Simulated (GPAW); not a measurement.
# Energy loss in TaC at growing momentum

TaC, cubic, space group Fm3̄m (No. 225), a = 4.446 Å. GPAW computed the loss function with PBE in the random-phase approximation, with local fields, on 17 × 17 × 17 k-points and with Lorentzian lines of 0.30 eV full width. Each curve belongs to one momentum that the fast electron hands over, and is widened by a Gaussian of 0.8 eV, much as a spectrometer would do.

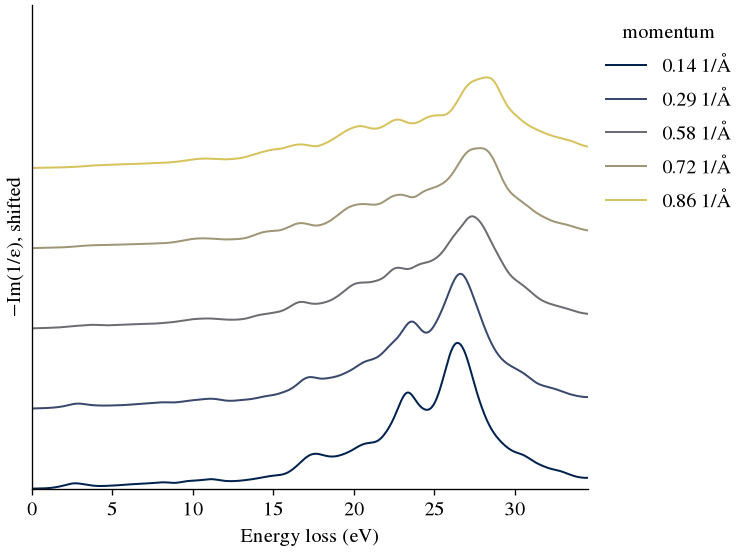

| momentum (1/Å) | highest point (eV) | its height |
| --- | --- | --- |
| 0.14 | 26.5 | 3.12 |
| 0.29 | 26.7 | 2.88 |
| 0.58 | 27.4 | 2.40 |
| 0.72 | 27.9 | 2.14 |
| 0.86 | 28.2 | 1.94 |

The highest point moves up with momentum, from 26.5 to 28.2 eV. Its height falls with each step. The momentum points along a body diagonal of the cube.

The run also holds a curve at 1.01 1/Å, not shown here.

Measured cost of this study's runs, whether or not they are used above (GPAW, PBE, TaC, 2 atoms, cutoff 500 eV), all on 1 thread of Arm Neoverse N1, shared host:

| run | k-mesh | local-field cutoff | wall time |
| --- | --- | --- | --- |
| SCF | 9×9×9 | – | 15 s |
| states at fixed density | 17×17×17 | – | 1.8 min |
| loss spectrum | 17×17×17 | 50 eV | 5.2 min |

Each time is that of one step. Some steps read the files of earlier runs, which need not all be listed here.
